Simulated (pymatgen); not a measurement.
# Na₂PSe₃: X-ray and neutron lines compared

Na₂PSe₃ (space group Cmce, No. 64), with a = 11.816 Å, b = 13.279 Å and c = 8.022 Å (computed by DFT). Both patterns were computed from this one structure by kinematic theory, for Ag Kα radiation (0.5609 Å) and neutrons of 2.41 Å (nuclear scattering alone). The axis d doesn’t depend on the wavelength, so lines of the same planes stand at the same place.

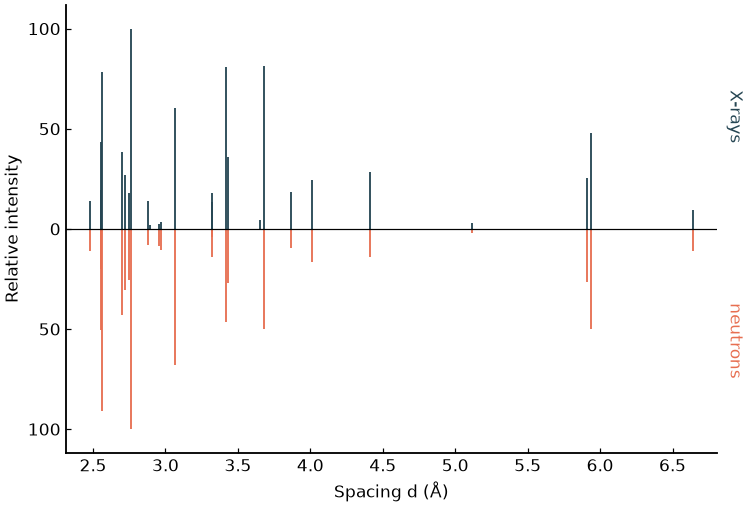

(331), at d = 2.763 Å, is the strongest line with both in the range shown. (311) goes from 81 % with X-rays to 46 % with neutrons. X-rays scatter from electrons, so Se with 34 of them outweighs Na with 11, and the atoms' scattering falls off towards small d. Neutrons scatter from nuclei, without such a fall-off, and with scattering lengths that have nothing to do with the number of electrons: 8.0 fm for Se, 5.1 fm for P and 3.6 fm for Na. Both patterns are scaled to their strongest line in the range shown, and some weak lines are left out. The structure is taken as given: this run doesn't tell whether it is the form that the compound takes at room conditions.

Wall times of the underlying runs (pymatgen, Na2PSe3), all on 1 thread of AMD EPYC 7R43 (Zen 3), shared host:

| run | wall time |
| --- | --- |
| X-ray powder pattern | 2.2 s |
| neutron powder pattern | 2.4 s |
